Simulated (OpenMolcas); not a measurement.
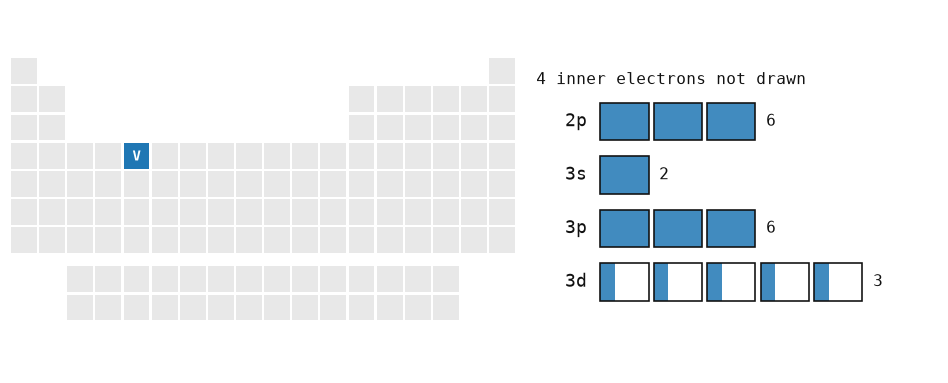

*Left, the place of vanadium in the periodic table; right, the outer shells of the leading configuration of the lowest level: a box for each of the 2l + 1 orbitals, shaded by the share of the shell that is filled, with the electron count at the right.*

Multiconfigurational calculation, with input and output: V²⁺

- system: V²⁺, among 6 point charges of −1.5 e at 1.83 Å, trigonal prism (D3h), axial distortion 1.09, whose field is part of the energies.
- method: state-averaged CASSCF, active space 3 electrons in the shell 3d, basis ANO-RCC-VDZP, DKH2 scalar Hamiltonian, spin-orbit coupling by RASSI with atomic mean-field integrals (OpenMolcas)

**Input**
```
&GATEWAY
Coord
1

V 0.0 0.0 0.0
Basis=ANO-RCC-VDZP
Group=NoSym
NoMove
AngMom=0.0 0.0 0.0
AMFI
XField
6 Angstrom 0
1.471419 0.000000 1.088038 -1.500000
-0.735709 1.274286 1.088038 -1.500000
-0.735709 -1.274286 1.088038 -1.500000
1.471419 0.000000 -1.088038 -1.500000
-0.735709 1.274286 -1.088038 -1.500000
-0.735709 -1.274286 -1.088038 -1.500000
&SEWARD
&RASSCF
FileOrb=start.orb
Symmetry=1
Spin=4
nActEl=3 0 0
Inactive=9
Ras2=5
CIRoot=10 10 1
SDav=10
CIMx=300
Iter=120 100
PrWF=0.3
OrbListing=Nothing
MaxOrb=0
SupSym
1
10 10 11 12 13 14 23 24 25 26 27
>>> COPY $Project.JobIph JOB001
&RASSCF
FileOrb=start.orb
Symmetry=1
Spin=2
nActEl=3 0 0
Inactive=9
Ras2=5
CIRoot=40 40 1
SDav=40
CIMx=300
Iter=120 100
PrWF=0.3
OrbListing=Nothing
MaxOrb=0
SupSym
1
10 10 11 12 13 14 23 24 25 26 27
>>> COPY $Project.JobIph JOB002
&RASSI
NrOfJobIphs=2 10 40
1 2 3 4 5 6 7 8 9 10
1 2 3 4 5 6 7 8 9 10 11 12 13 14 15 16 17 18 19 20 21 22 23 24 25 26 27
28 29 30 31 32 33 34 35 36 37 38 39 40
IphNames
JOB001
JOB002
EJob
SpinOrbit
DIPRint=1.0
SOCoupling=1000.0
Subsets=2
Property=9
'ANGMOM' 1 'ANGMOM' 2 'ANGMOM' 3 'MLTPL  1' 1 'MLTPL  1' 2 'MLTPL  1' 3
'AMFI' 1 'AMFI' 2 'AMFI' 3
SOProperty=3
'ANGMOM' 1 'ANGMOM' 2 'ANGMOM' 3
```

The file start.orb holds starting orbitals from an earlier step. A driver script formed the levels outside the program, from RASSI's spin-orbit matrix and the active-space energies, averaged over the components of each term or state.

Run as:
```bash
OMP_NUM_THREADS=1 MOLCAS_MEM=1689 MOLCAS_PROJECT=a pymolcas a.inp > a.log  # once for each step of the input, in one work folder
```

**Log (extracts)**
```
--- SEWARD ---
Basis set label: V.ANO-RCC...5S4P2D1F.

      Electronic valence basis set:
      ------------------
      Associated Effective Charge  23.000000 au
      Associated Actual Charge     23.000000 au
      Nuclear Model: Point charge

      Shell  nPrim  nBasis  Cartesian Spherical Contaminant
         s      21       5        X
         p      15       4        X
         d      10       2                 X
         f       6       1                 X
                  Relativistic Douglas-Kroll-Hess integrals:
                    - DKH order of Hamiltonian: 2
                    - DKH order of Properties : 0
                  Atomic mean-field integrals
--- RASSCF ---
Wave function specifications:
      -----------------------------

      Number of closed shell electrons          18
      Number of electrons in active shells       3
      Max number of holes in RAS1 space          0
      Max nr of electrons in RAS3 space          0
      Number of inactive orbitals                9
      Number of active orbitals                  5
      Number of secondary orbitals              20
      Spin quantum number                      1.5
      State symmetry                             1
Orbital specifications:
      -----------------------

      Symmetry species                           1
                                                 a
      Frozen orbitals                            0
      Inactive orbitals                          9
      Active orbitals                            5
      RAS1 orbitals                              0
      RAS2 orbitals                              5
      RAS3 orbitals                              0
      Secondary orbitals                        20
      Deleted orbitals                           0
      Number of basis functions                 34
      Number of CSFs                            10
      Number of root(s) required                10
      Iter CI   SX   CI       RASSCF       Energy    max ROT     max BLB   max BLB  Level Ln srch  Step   QN
          iter iter root      energy       change     param      element    value   shift minimum  type update
 Nr of preliminary CI iterations:   1
        1   1    6    0  -952.59302124    0.00E+00  -1.63E-01*   9  22 1 -1.28E-01*  0.00   0.00    SX    NO
        2   1    6    0  -952.60759823   -1.46E-02* -1.13E-01*   7  20 1  1.15E-01*  0.12   0.00    SX    NO
        3   1    6    0  -952.61354343   -5.95E-03* -8.03E-02    9  22 1 -8.11E-02*  0.00   0.00    SX    NO
        4   1    6    0  -952.61555540   -2.01E-03* -6.81E-02    7  20 1  6.74E-02*  0.09   0.00    SX    NO
        5   1    6    0  -952.61740909   -1.85E-03* -2.68E-02    9  22 1 -5.49E-02*  0.01   0.56    LS   YES
        6   1    5    0  -952.62076258   -3.35E-03* -3.20E-03    9  22 1 -6.36E-03*  0.04   1.13    QN   YES
        7   1    4    0  -952.62080522   -4.26E-05*  2.31E-05    9  22 1 -1.38E-04*  0.04   1.01    QN   YES
        8   1    3    0  -952.62080523   -8.87E-09   8.17E-06    9  22 1 -1.22E-05   0.04   1.07    QN   YES
      Convergence after  8 iterations
        9   1    3    0  -952.62080523   -1.27E-10   8.17E-06    9  19 1  5.77E-07   0.04   1.07    QN   YES
      Natural orbitals and occupation numbers for root  1
      sym 1:   0.919721   0.080279   1.000000   0.080279   0.919721
      Natural orbitals and occupation numbers for root  2
      sym 1:   0.499996   0.500004   1.000000   0.499996   0.500004
      Natural orbitals and occupation numbers for root  3
      sym 1:   0.500004   0.499996   1.000000   0.500004   0.499996
::    RASSCF root number  1 Total energy:   -952.66456551
::    RASSCF root number  2 Total energy:   -952.64918170
::    RASSCF root number  3 Total energy:   -952.64918170
::    RASSCF root number  4 Total energy:   -952.64493260
::    RASSCF root number  5 Total energy:   -952.64493260
::    RASSCF root number  6 Total energy:   -952.61448573
::    RASSCF root number  7 Total energy:   -952.61448572
::    RASSCF root number  8 Total energy:   -952.57846711
::    RASSCF root number  9 Total energy:   -952.57846705
::    RASSCF root number 10 Total energy:   -952.56935260
--- RASSCF ---
Wave function specifications:
      -----------------------------

      Number of closed shell electrons          18
      Number of electrons in active shells       3
      Max number of holes in RAS1 space          0
      Max nr of electrons in RAS3 space          0
      Number of inactive orbitals                9
      Number of active orbitals                  5
      Number of secondary orbitals              20
      Spin quantum number                      0.5
      State symmetry                             1
Orbital specifications:
      -----------------------

      Symmetry species                           1
                                                 a
      Frozen orbitals                            0
      Inactive orbitals                          9
      Active orbitals                            5
      RAS1 orbitals                              0
      RAS2 orbitals                              5
      RAS3 orbitals                              0
      Secondary orbitals                        20
      Deleted orbitals                           0
      Number of basis functions                 34
      Number of CSFs                            40
      Number of root(s) required                40
      Iter CI   SX   CI       RASSCF       Energy    max ROT     max BLB   max BLB  Level Ln srch  Step   QN
          iter iter root      energy       change     param      element    value   shift minimum  type update
 Nr of preliminary CI iterations:   1
        1   1    4    0  -952.52888111    0.00E+00  -2.71E-02   11  24 1 -9.97E-03*  0.03   0.00    SX    NO
        2   1    6    0  -952.52956658   -6.85E-04*  1.86E-02    7  20 1 -2.73E-02*  0.00   0.00    SX    NO
        3   1    6    0  -952.52965923   -9.26E-05*  1.86E-02    9  22 1  2.11E-02*  0.03   0.00    SX    NO
        4   1    6    0  -952.52974572   -8.65E-05*  1.72E-02    7  20 1 -2.03E-02*  0.00   0.00    SX    NO
        5   1    6    0  -952.52980262   -5.69E-05* -7.97E-03    7  20 1  1.89E-02*  0.02   0.51    LS   YES
        6   1    5    0  -952.53024027   -4.38E-04* -3.86E-04    9  22 1  7.44E-04*  0.01   1.05    QN   YES
        7   1    3    0  -952.53024114   -8.69E-07* -2.50E-06    7  20 1 -1.94E-05   0.01   0.99    QN   YES
        8   1    3    0  -952.53024114   -2.89E-10   7.61E-07    7  20 1 -2.63E-06   0.01   1.19    QN   YES
      Convergence after  8 iterations
        9   1    3    0  -952.53024114   -6.82E-12   7.61E-07    9  22 1  4.25E-08   0.01   1.19    QN   YES
      Natural orbitals and occupation numbers for root  1
      sym 1:   0.134747   1.811225   0.039244   0.039244   0.975539
      Natural orbitals and occupation numbers for root  2
      sym 1:   0.134747   0.039244   0.039244   1.811225   0.975539
      Natural orbitals and occupation numbers for root  3
      sym 1:   0.984683   0.969366   0.030634   0.030634   0.984683
::    RASSCF root number  1 Total energy:   -952.60595211
::    RASSCF root number  2 Total energy:   -952.60595210
::    RASSCF root number  3 Total energy:   -952.59656532
::    RASSCF root number  4 Total energy:   -952.59656532
::    RASSCF root number  5 Total energy:   -952.58798488
::    RASSCF root number  6 Total energy:   -952.58492203
::    RASSCF root number  7 Total energy:   -952.58492203
::    RASSCF root number  8 Total energy:   -952.58115559
::    RASSCF root number  9 Total energy:   -952.58115557
::    RASSCF root number 10 Total energy:   -952.57714406
::    RASSCF root number 11 Total energy:   -952.56884192
::    RASSCF root number 12 Total energy:   -952.56884191
::    RASSCF root number 13 Total energy:   -952.56173523
::    RASSCF root number 14 Total energy:   -952.56173523
::    RASSCF root number 15 Total energy:   -952.55445358
::    RASSCF root number 16 Total energy:   -952.55445358
::    RASSCF root number 17 Total energy:   -952.55381894
::    RASSCF root number 18 Total energy:   -952.55381891
::    RASSCF root number 19 Total energy:   -952.54671958
::    RASSCF root number 20 Total energy:   -952.54671957
::    RASSCF root number 21 Total energy:   -952.53804821
::    RASSCF root number 22 Total energy:   -952.53804821
::    RASSCF root number 23 Total energy:   -952.53547187
::    RASSCF root number 24 Total energy:   -952.53402950
::    RASSCF root number 25 Total energy:   -952.53001247
::    RASSCF root number 26 Total energy:   -952.53001247
::    RASSCF root number 27 Total energy:   -952.52709017
::    RASSCF root number 28 Total energy:   -952.52709010
::    RASSCF root number 29 Total energy:   -952.49765712
::    RASSCF root number 30 Total energy:   -952.49765712
--- RASSI ---
SPIN-FREE ENERGIES:
  (Shifted by EMIN (a.u.) =       -952.6645655074)

 SF State       Relative EMIN(au)   Rel lowest level(eV)    D:o, cm**(-1)      L_eff

     1             0.0000000000        0.0000000000              0.0000         2.9
     2             0.0153838085        0.4186147555           3376.3557         3.0
     3             0.0153838085        0.4186147555           3376.3557         3.0
     4             0.0196329066        0.5342386054           4308.9249         3.0
     5             0.0196329078        0.5342386363           4308.9252         3.0
     6             0.0500797750        1.3627401009          10991.2402         3.0
     7             0.0500797896        1.3627404977          10991.2434         3.0
    11             0.0586133967        1.5949517767          12864.1536         3.9
    12             0.0586134055        1.5949520172          12864.1556         3.9
    13             0.0680001829        1.8503792420          14924.3151         4.4
    14             0.0680001829        1.8503792420          14924.3151         4.4
    15             0.0765806292        2.0838650812          16807.5054         3.4
    16             0.0796434749        2.1672093575          17479.7223         4.0
    17             0.0796434749        2.1672093575          17479.7223         4.0
    18             0.0834099203        2.2696995582          18306.3615         4.2
    19             0.0834099383        2.2697000468          18306.3655         4.2
     8             0.0860983962        2.3428567154          18896.4138         1.0
     9             0.0860984600        2.3428584494          18896.4278         1.0
    20             0.0874214502        2.3788588463          19186.7905         2.8
    10             0.0952129116        2.5908753126          20896.8187         1.1
    21             0.0957235855        2.6047714584          21008.8986         3.0
    22             0.0957235927        2.6047716531          21008.9002         3.0
    23             0.1028302753        2.7981543379          22568.6368         5.0
    24             0.1028302753        2.7981543379          22568.6368         5.0
    25             0.1101119314        2.9962982947          24166.7755         5.0
    26             0.1101119314        2.9962982947          24166.7755         5.0
    27             0.1107465716        3.0135677361          24306.0630         2.0
    28             0.1107465979        3.0135684521          24306.0688         2.0
    29             0.1178459300        3.2067511198          25864.1921         4.6
    30             0.1178459416        3.2067514341          25864.1946         4.6
    31             0.1265172973        3.4427110436          27767.3372         4.6
    32             0.1265172973        3.4427110436          27767.3372         4.6
    33             0.1290936402        3.5128169060          28332.7791         2.9
    34             0.1305360092        3.5520657652          28649.3425         4.2
    35             0.1345530352        3.6613746108          29530.9778         2.7
    36             0.1345530358        3.6613746282          29530.9779         2.7
    37             0.1374753402        3.7408945815          30172.3496         3.7
    38             0.1374754044        3.7408963286          30172.3637         3.7
    39             0.1669083893        4.5418086486          36632.1572         3.0
    40             0.1669083893        4.5418086486          36632.1572         3.0
Eigenvalues of complex Hamiltonian:
   -----------------------------------
  (Shifted by EMIN (a.u.) =       -952.6645655074)

 SO State       Relative EMIN(au)   Rel lowest level(eV)    D:o, cm**(-1)     J-value

     1            -0.0000963954        0.0000000000              0.0000         3.3
     2            -0.0000963954        0.0000000000              0.0000         3.3
     3            -0.0000408988        0.0015101410             12.1801         3.1
     4            -0.0000408988        0.0015101410             12.1801         3.1
     5             0.0141377693        0.3873313547           3124.0381         1.6
     6             0.0141377693        0.3873313547           3124.0381         1.6
     7             0.0149548702        0.4095658019           3303.3710         2.1
     8             0.0149548702        0.4095658019           3303.3710         2.1
     9             0.0157661534        0.4316419427           3481.4271         2.1
    10             0.0157661534        0.4316419427           3481.4271         2.1
    11             0.0165711364        0.4535466461           3658.1004         1.7
    12             0.0165711364        0.4535466461           3658.1004         1.7
    13             0.0192732253        0.5270742300           4251.1404         3.1
    14             0.0192732253        0.5270742300           4251.1404         3.1
    15             0.0195157816        0.5336745242           4304.3753         3.4
    16             0.0195157816        0.5336745242           4304.3753         3.4
    17             0.0197421734        0.5398349585           4354.0626         3.3
    18             0.0197421734        0.5398349585           4354.0626         3.3
    19             0.0199688623        0.5460034786           4403.8150         3.0
    20             0.0199688623        0.5460034786           4403.8150         3.0
    21             0.0492943842        1.3439915819          10840.0232         2.7
    22             0.0492943842        1.3439915819          10840.0232         2.7
    23             0.0498279047        1.3585094128          10957.1174         3.0
    24             0.0498279047        1.3585094128          10957.1174         3.0
    25             0.0503397369        1.3724370769          11069.4515         3.0
    26             0.0503397369        1.3724370769          11069.4515         3.0
    27             0.0508294367        1.3857624871          11176.9282         2.6
    28             0.0508294367        1.3857624871          11176.9282         2.6
    29             0.0579576862        1.5797320385          12741.3982         3.4
    30             0.0579576862        1.5797320385          12741.3982         3.4
    31             0.0592767322        1.6156251081          13030.8953         3.4
    32             0.0592767322        1.6156251081          13030.8953         3.4
    33             0.0679118067        1.8505974548          14926.0751         2.4
    34             0.0679118067        1.8505974548          14926.0751         2.4
    35             0.0680142384        1.8533847637          14948.5562         2.5
    36             0.0680142384        1.8533847637          14948.5562         2.5
    37             0.0765113816        2.0846038103          16813.4636         3.4
    38             0.0765113816        2.0846038103          16813.4636         3.4
    39             0.0791548523        2.1565363131          17393.6384         3.0
    40             0.0791548523        2.1565363131          17393.6384         3.0
    41             0.0802365664        2.1859712509          17631.0472         3.0
Weights of the five most important spin-orbit-free states for each spin-orbit state.

 SO State  Total energy (au)           Spin-free states, spin, and weights
 -------------------------------------------------------------------------------------------------------
    1        -0.000096       1 1.5  0.9959    5 1.5  0.0019    4 1.5  0.0019   15 0.5  0.0002   19 0.5  0.0000
    2        -0.000096       1 1.5  0.9959    5 1.5  0.0019    4 1.5  0.0019   15 0.5  0.0002   19 0.5  0.0000
    3        -0.000041       1 1.5  0.9983    4 1.5  0.0008    5 1.5  0.0008   19 0.5  0.0000   18 0.5  0.0000
    4        -0.000041       1 1.5  0.9983    4 1.5  0.0008    5 1.5  0.0008   19 0.5  0.0000   18 0.5  0.0000
    5         0.014138       3 1.5  0.4996    2 1.5  0.4996   11 0.5  0.0002   12 0.5  0.0002    6 1.5  0.0001
    6         0.014138       3 1.5  0.4996    2 1.5  0.4996   11 0.5  0.0002   12 0.5  0.0002    6 1.5  0.0001
    7         0.014955       3 1.5  0.4997    2 1.5  0.4997    6 1.5  0.0002    7 1.5  0.0002   11 0.5  0.0001
    8         0.014955       2 1.5  0.4997    3 1.5  0.4997    6 1.5  0.0002    7 1.5  0.0002   11 0.5  0.0001
    9         0.015766       3 1.5  0.4998    2 1.5  0.4998    6 1.5  0.0001    7 1.5  0.0001   13 0.5  0.0001
   10         0.015766       2 1.5  0.4998    3 1.5  0.4998    6 1.5  0.0001    7 1.5  0.0001   13 0.5  0.0001
   11         0.016571       2 1.5  0.4998    3 1.5  0.4998   14 0.5  0.0002   13 0.5  0.0002   31 0.5  0.0000
   12         0.016571       2 1.5  0.4998    3 1.5  0.4998   14 0.5  0.0002   13 0.5  0.0002   31 0.5  0.0000
```

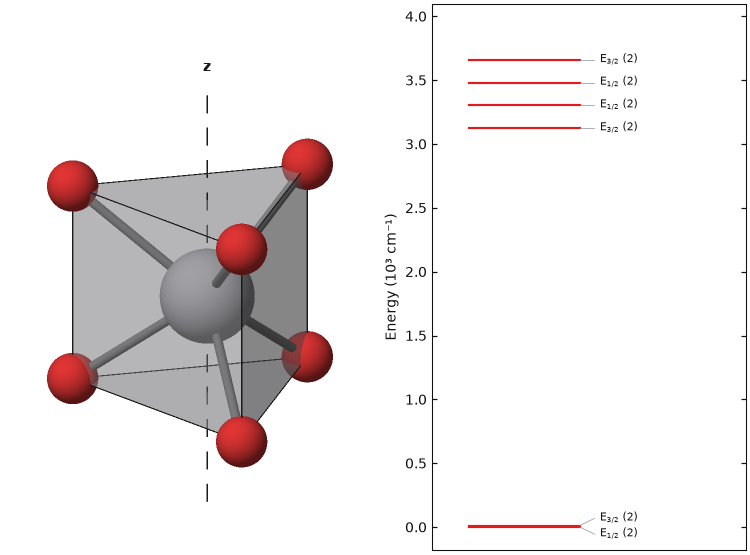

*V²⁺ (3d³) among 6 point charges of −1.5 e at 1.83 Å, arranged as: trigonal prism (D3h), axial distortion 1.09, with its levels. Labels give the representation in O, Td, D4 or D3 as the site allows (double group for half-integer spin) where it could be assigned and, in brackets, the degeneracy; spin-free states, where drawn, share the zero of the spin-orbit levels.*

The ground level is E₁/₂, a Kramers doublet, 100 % from states of spin multiplicity 4. Its principal g values are 2.00, 3.69 and 3.69, easy-plane. The next level lies at 12 cm⁻¹ (E₃/₂).

**Key numbers**

- outcome: converged
- energy of the lowest spin-free term: −952.66457 hartree
- energy of the lowest spin-orbit level: −952.66466 hartree
- largest spread among components of a term: 0.0 cm⁻¹
- hardware: 1 thread of Intel Xeon @ 2.50GHz (Skylake/Cascade Lake), 192 GiB of memory available, shared host
- wall time: 17 s

**Remarks**

Without dynamic correlation the splittings between terms come out too large, often by 20 to 50 %. Caveats: point charges lack covalency, field too small at true ligand charges.
